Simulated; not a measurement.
# NaI: Seebeck coefficient, conductivity and power factor with holes

NaI (space group Fm3̄m, No. 225), a = 6.473 Å, at 600 K. The bands were computed in Quantum ESPRESSO with PBEsol and spin–orbit coupling on 14 × 14 × 14 k-points. The curves assume rigid bands and one relaxation time τ for all carriers.

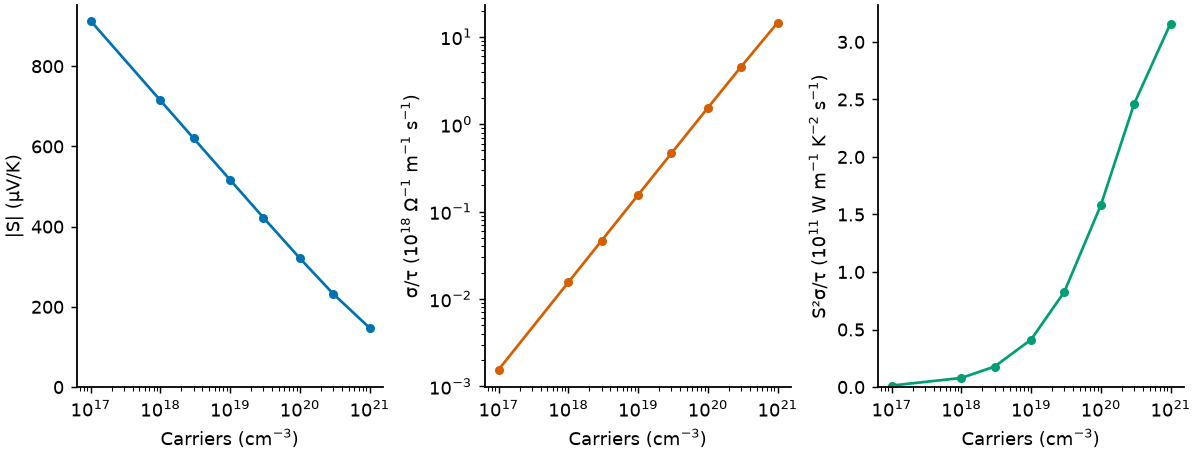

|S| falls with doping while the conductivity rises, so their combination S²σ has a best doping. Here S²σ/τ still rises at 10²¹ cm⁻³, the heaviest doping shown, where |S| is 148 µV/K. To turn this into a power factor one needs τ, which these bands don't give: with τ = 10 fs it would be 32 µW cm⁻¹ K⁻². Dopants may not dissolve in such amounts.

Wall times in the study that this comes from, which may hold more runs than are used here (NaI, 2 atoms, cutoff 88 Ry), on shared hosts:

| program | run | level | k-mesh | dense mesh | hardware | runs | wall time |
| --- | --- | --- | --- | --- | --- | --- | --- |
| Quantum ESPRESSO's pw.x | SCF | PBEsol | 6×6×6 | – | 4 MPI ranks of Arm Neoverse V1 | 8 | 5.8 to 13 s each |
| Quantum ESPRESSO's pw.x | states at fixed density | PBEsol | 18×18×18 | 18×18×18 | 4 MPI ranks of Arm Neoverse V1 | 1 | 60 s |
| Quantum ESPRESSO's pw.x | bands at fixed density | PBEsol | – | – | 4 MPI ranks of Arm Neoverse V1 | 7 | 2 to 54 s each |
| Quantum ESPRESSO's ph.x | phonons by linear response | PBEsol | 6×6×6 | – | 4 MPI ranks of Arm Neoverse V1 | 1 | 2.2 min |
| Quantum ESPRESSO's dynmat.x | zone-centre modes, IR and Raman | PBEsol | 6×6×6 | – | 1 thread of Arm Neoverse V1 | 2 | 0.46 to 0.47 s each |
| Quantum ESPRESSO's pw.x | SCF | PBEsol, spin-orbit | 6×6×6 | – | 4 MPI ranks of Arm Neoverse V1 | 1 | 27 s |
| Quantum ESPRESSO's pw.x | states at fixed density | PBEsol, spin-orbit | 14×14×14 | 14×14×14 | 4 MPI ranks of Arm Neoverse V1 | 1 | 2.4 min |
| Quantum ESPRESSO's pw.x | bands at fixed density | PBEsol, spin-orbit | – | – | 4 MPI ranks of Arm Neoverse V1 | 1 | 3.7 min |

Each time is that of one step. Some steps read the files of earlier runs, which need not all be listed here.

[This study's Quantum ESPRESSO runs used version 7.5.]
